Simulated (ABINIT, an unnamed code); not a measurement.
**Quasiparticle gap of PbI2 (P-3m1) in ABINIT**

Wanted: ground state, empty states, screening and self-energy for PbI2 (P-3m1).

Program: ABINIT 10.8.3. Level of theory: PBE and many-body steps on it, plane waves. Results are calculated unless marked as measured.

## 1. The structure

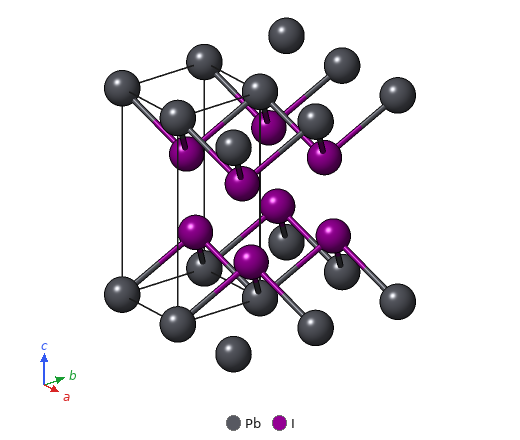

The starting structure, seen slightly off an axis (lead dark grey, iodine purple). 2×2×1 cells are drawn. Bonds to atoms that aren't drawn are left out. Some periodic images of atoms are drawn too.

Structure file:

```cif
data_structure
_symmetry_space_group_name_H-M 'P 1'
_symmetry_Int_Tables_number 1
_cell_length_a 4.5550
_cell_length_b 4.5550
_cell_length_c 6.9770
_cell_angle_alpha 90.000
_cell_angle_beta 90.000
_cell_angle_gamma 120.000
_cell_volume 125.36
loop_
_atom_site_label
_atom_site_type_symbol
_atom_site_fract_x
_atom_site_fract_y
_atom_site_fract_z
_atom_site_occupancy
Pb1 Pb 0.00000 0.00000 0.00000 1
I2 I 0.33333 0.66667 0.26500 1
I3 I 0.66667 0.33333 0.73500 1
```

The cell and positions come from the Crystallography Open Database and are kept as given unless a step says otherwise. Spin-orbit coupling is left out unless a step names it.

## 2. Ground state

This step: ABINIT 10.8.3; DFT, PBE, plane waves, norm-conserving pseudopotentials.

The ground-state density comes first.

The input, run.abi:

```
acell 3*1.0 Angstrom
rprim 
  4.554999999978 0.000000000005 0.000000000000
  -2.277499999993 3.944745714217 0.000000000000
  0.000000000000 0.000000000000 6.977000000000
ntypat 2
znucl 82 53
natom 3
typat 1 2 2
xred 
  0.000000000000 0.000000000000 0.000000000000
  0.333333333333 0.666666666667 0.265000000000
  0.666666666667 0.333333333333 0.735000000000
pp_dirpath "pseudos"
pseudos "Pb.upf, I.upf"
ecut 34
ngkpt 6 6 4
nshiftk 1
shiftk 0 0 0
kptopt 1
chksymbreak 0
nband 41
occopt 1
tolvrs 1e-10
nstep 60
prtwf 0
optforces 0
optstress 0
indata_prefix "in"
outdata_prefix "out"
tmpdata_prefix "tmp"
```

Command:

```console
OMP_NUM_THREADS=1 mpirun -n 4 abinit run.abi > log
```

Numbers of over 12 decimals in the logs are rounded to 6 here.

Log:

```text
.Version 10.8.3 of ABINIT. v10.8.2 released Aug 2026.

 Symmetries : space group P-3 m 1 (#164); Bravais hP (primitive hexag.)
================================================================================
 Values of the parameters that define the memory need of the present run
     intxc =       0    ionmov =       0      iscf =       7    lmnmax =       8
     lnmax =       8     mgfft =      72  mpssoang =       4    mqgrid =    3461
     natom =       3  nloc_mem =       1    nspden =       1   nspinor =       1
    nsppol =       1      nsym =      12    n1xccc =    2501    ntypat =       2
    occopt =       1   xclevel =       2
-    mband =          41        mffmem =           1         mkmem =           6
       mpw =        8025          nfft =      165888          nkpt =          24
================================================================================
  Rough estimation (10% accuracy) of disk space for files :
================================================================================

--------------------------------------------------------------------------------
------------- Echo of variables that govern the present computation ------------
--------------------------------------------------------------------------------
 -outvars: echo values of preprocessed input variables --------
            acell      1.8897261259E+00  1.8897261259E+00  1.8897261259E+00 Bohr

      chksymbreak           0
             ecut      3.40000000E+01 Hartree
-          fftalg         312

              ixc     -101130
              kpt      0.00000000E+00  0.00000000E+00  0.00000000E+00
                       1.66666667E-01  0.00000000E+00  0.00000000E+00
                       3.33333333E-01  0.00000000E+00  0.00000000E+00
                       5.00000000E-01  0.00000000E+00  0.00000000E+00
                       1.66666667E-01  1.66666667E-01  0.00000000E+00
                       3.33333333E-01  1.66666667E-01  0.00000000E+00
                       3.33333333E-01  3.33333333E-01  0.00000000E+00
                       0.00000000E+00  0.00000000E+00  2.50000000E-01
                       1.66666667E-01  0.00000000E+00  2.50000000E-01
   [... 13 further rows ...]
                       3.33333333E-01  1.66666667E-01  5.00000000E-01
                       3.33333333E-01  3.33333333E-01  5.00000000E-01
         kptrlatt        6    0    0      0    6    0      0    0    4
          kptrlen      5.16462150E+01
P           mkmem           6
            natom           3
            nband          41
            ngfft          48      48      72
             nkpt          24
            nstep          60
             nsym          12
           ntypat           2
              occ      2.000000  2.000000  2.000000  2.000000  2.000000  2.000000
                       2.000000  2.000000  2.000000  2.000000  2.000000  2.000000
                       2.000000  2.000000  2.000000  2.000000  2.000000  2.000000
                       2.000000  2.000000  2.000000  2.000000  2.000000  2.000000
                       2.000000  2.000000  2.000000  2.000000  2.000000  2.000000
                       2.000000  2.000000  2.000000  2.000000  2.000000  2.000000
                       0.000000  0.000000  0.000000  0.000000  0.000000
        optforces           0
        optstress           0
            prtwf           0
            rprim      4.5550000000E+00  5.0000000000E-12  0.0000000000E+00
[...]
spgroup         164

           tolvrs      1.00000000E-10

             xred      0.0000000000E+00  0.0000000000E+00  0.0000000000E+00
[...]
znucl       82.00000   53.00000

================================================================================

 chkinp: Checking input parameters for consistency.

================================================================================
== DATASET  1 ==================================================================
-   mpi_nproc: 4, omp_nthreads: 1 (-1 if OMP is not activated)

--- !DatasetInfo
iteration_state: {dtset: 1, }
dimensions: {natom: 3, nkpt: 24, mband: 41, nsppol: 1, nspinor: 1, nspden: 1, mpw: 8025, }
cutoff_energies: {ecut:  34.0, pawecutdg:  -1.0, }
electrons: {nelect:   7.20000000E+01, charge:   0.00000000E+00, occopt:   1.00000000E+00, tsmear:   1.00000000E-02, }

 Real(R)+Recip(G) space primitive vectors, cartesian coordinates (Bohr,Bohr^-1):
 R(1)=  8.6077025  0.0000000  0.0000000  G(1)=  0.1161750  0.0670737  0.0000000
 R(2)= -4.3038513  7.4544890  0.0000000  G(2)=  0.0000000  0.1341474  0.0000000
 R(3)=  0.0000000  0.0000000 13.1846192  G(3)=  0.0000000  0.0000000  0.0758460
 Unit cell volume ucvol=  8.4600459E+02 bohr^3
 Angles (23,13,12)=  9.00000000E+01  9.00000000E+01  1.20000000E+02 degrees

 getcut: wavevector=  0.0000  0.0000  0.0000  ngfft=  48  48  72
         ecut(hartree)=     34.000   => boxcut(ratio)=   2.08046

--- Pseudopotential description ------------------------------------------------
- Pb Generated using ONCVPSP code by D. R. Hamann
- 82.00000  22.00000  220131                  znucl, zion, pspdat
12 -101130 3 -1 1692                          pspcod,pspxc,lmax,lloc,mmax
     nproj     2     2     2     1
  pspatm : epsatm=   27.21822286
         --- l  ekb(1:nproj) -->
[...]
3    9.337611
 pspatm: atomic psp has been read  and splines computed

- I Generated using ONCVPSP code by D. R. Hamann
- 53.00000  25.00000  220131                  znucl, zion, pspdat
12 -101130 3 -1 1188                          pspcod,pspxc,lmax,lloc,mmax
     nproj     2     2     2     2
  pspatm : epsatm=   25.72445091
         --- l  ekb(1:nproj) -->
[...]
pspatm: atomic psp has been read  and splines computed

   5.66403298E+03                                ecore*ucvol(ha*bohr**3)
--------------------------------------------------------------------------------

_setup2: Arith. and geom. avg. npw (full set) are    8011.590    8011.586

================================================================================

--- !BeginCycle
iteration_state: {dtset: 1, }
solver: {iscf: 7, nstep: 60, nline: 4, wfoptalg: 0, }
tolerances: {tolvrs: 1.00E-10, }

     iter   Etot(hartree)      deltaE(h)  residm     vres2
 ETOT  1  -833.00231856157    -8.330E+02 1.084E+00 4.338E+02
 ETOT  2  -834.90180338063    -1.899E+00 7.595E-03 1.570E+01
 ETOT  3  -834.90477335230    -2.970E-03 1.826E-03 1.889E+00
 ETOT  4  -834.90510769772    -3.343E-04 5.393E-04 7.456E-01
 ETOT  5  -834.90522644409    -1.187E-04 1.639E-04 5.056E-02
 ETOT  6  -834.90522750166    -1.058E-06 8.121E-05 1.116E-02
 ETOT  7  -834.90522780638    -3.047E-07 5.874E-05 1.444E-03
 ETOT  8  -834.90522786029    -5.390E-08 5.852E-05 1.659E-04
 ETOT  9  -834.90522786888    -8.592E-09 3.703E-05 1.415E-05
 ETOT 10  -834.90522786934    -4.583E-10 3.353E-05 2.709E-07
 ETOT 11  -834.90522786941    -7.310E-11 1.973E-05 3.194E-09
 ETOT 12  -834.90522786937     3.524E-11 1.704E-05 1.802E-10
 ETOT 13  -834.90522786940    -3.058E-11 9.652E-06 1.943E-11

 At SCF step   13       vres2   =  1.94E-11 < tolvrs=  1.00E-10 =>converged.

--- !ResultsGS
iteration_state: {dtset: 1, }
comment   : Summary of ground state results
lattice_vectors:
- [  8.6077025,   0.0000000,   0.0000000, ]
- [ -4.3038513,   7.4544890,   0.0000000, ]
- [  0.0000000,   0.0000000,  13.1846192, ]
lattice_lengths: [   8.60770,    8.60770,   13.18462, ]
lattice_angles: [ 90.000,  90.000, 120.000, ] # degrees, (23, 13, 12)
lattice_volume:   8.4600459E+02
convergence: {deltae: -3.058E-11, res2:  1.943E-11, residm:  9.652E-06, diffor:  0.000E+00, }
etotal    :  -8.34905228E+02
entropy   :   0.00000000E+00
fermie    :   1.45798531E-01
cartesian_stress_tensor: null
pressure_GPa: null
xred      :
- [  0.0000E+00,   0.0000E+00,   0.0000E+00, Pb]
- [  3.3333E-01,   6.6667E-01,   2.6500E-01,  I]
- [  6.6667E-01,   3.3333E-01,   7.3500E-01,  I]
cartesian_forces: null
force_length_stats: {min: null, max: null, mean: null, }

 Integrated electronic density in atomic spheres:
 ------------------------------------------------
 Atom  Sphere_radius  Integrated_density
[...]
2        2.00000         20.72750398
    3        2.00000         20.72750398
================================================================================

 ----iterations are completed or convergence reached----

 Mean square residual over all n,k,spin=   10.894E-09; max=  96.516E-07
 reduced coordinates (array xred) for    3 atoms
       0.000000000000      0.000000000000      0.000000000000
       0.333333333333      0.666666666667      0.265000000000
       0.666666666667      0.333333333333      0.735000000000
 rms dE/dt=  0.0000E+00; max dE/dt=  0.0000E+00; dE/dt below (all hartree)
    1       0.000000000000      0.000000000000      0.000000000000
    2       0.000000000000      0.000000000000      0.000000000000
    3       0.000000000000      0.000000000000      0.000000000000

 cartesian coordinates (angstrom) at end:
    1      0.000000     0.000000     0.000000
    2     -2.67e-12     2.629830     1.848905
    3      2.277500     1.314915     5.128095
 length scales=  1.889726125908  1.889726125908  1.889726125908 bohr
              =  1.000000000000  1.000000000000  1.000000000000 angstroms
 prteigrs : about to open file out_EIG
 Fermi (or HOMO) energy (hartree) =   0.14580   Average Vxc (hartree)=  -0.31568
 Eigenvalues (hartree) for nkpt=  24  k points:
 kpt#   1, nband= 41, wtk=  0.00694, kpt=  0.0000  0.0000  0.0000 (reduced coord)
  -6.29119   -6.29116   -4.96319   -4.33282   -4.33278   -4.33273   -4.33273   -4.33269
  -4.33269   -2.82048   -2.82039   -2.82039   -1.46200   -1.46197   -1.46197   -1.46101
  -1.46101   -1.46050   -1.46050   -1.45974   -1.45942   -1.45942   -0.44660   -0.44660
  -0.44607   -0.44579   -0.44579   -0.30393   -0.27673   -0.10752    0.10351    0.10819
   0.10819    0.11148    0.11148    0.11960    0.23688    0.26993    0.26993    0.38184
   0.42292
 prteigrs : prtvol=0 or 1, do not print more k-points.

--- !EnergyTerms
iteration_state     : {dtset: 1, }
comment             : Components of total free energy in Hartree
kinetic             :  2.68710000128327E+02
hartree             :  3.12403823577432E+02
xc                  : -1.13202784043241E+02
Ewald energy        : -3.64183929011416E+02
psp_core            :  6.69503811814990E+00
local_psp           : -9.46646665652704E+02
non_local_psp       :  1.31928901404713E+00
total_energy        : -8.34905227869405E+02
total_energy_eV     : -2.27189286343432E+04
band_energy         : -1.37959483645717E+02

== END DATASET(S) ==============================================================
================================================================================

 -outvars: echo values of variables after computation  --------
           etotal     -8.3490522787E+02
            nband          41
             nkpt          24
          spgroup         164
 [... the other variables as echoed above ...]

 Calculation completed.
```

Wall time 2.2 min (4 MPI ranks of Intel Xeon 6975P-C (Granite Rapids), shared host); peak memory 0.55 GiB.

Numbers from this step:

| Item | Value |
| --- | --- |
| total energy | -22718.9286 eV |
| gap | 2.233 eV |
| k of the valence top | 0, 0, 0.5 |
| k of the conduction bottom | 0, 0, 0.5 |
| least direct gap | 2.233 eV |

The gap is direct, at (0.000, 0.000, 0.500).

(Part 1 of 3 ends here.)

[Paths, hosts, dates, memory and timing lines, banners, echoed tables and standing remarks are left out of the program output.]

[Logs are printed without paths, hosts, clocks, repeated set-up lines and the standing remarks that a program may print on its own settings, such as how far it seeks lower states.]

[Runs of the session that timed out or met a known fault of the program may be left out.]

[Hosts, paths, dates, database ids (printed as entryN), source tags and the programs' standing remarks are cut or masked in the printed files.]

[G0W0 gaps are taken among the corrected bands and points alone; a level outside them can change the order at an edge.]

[Where the unnamed code stands beside ABINIT at settings called matched, ABINIT's density can come from a denser mesh and the files from another edition; pairs whose starting gaps differed by over 0.03 eV were left out, so agreement reads better than it is.]
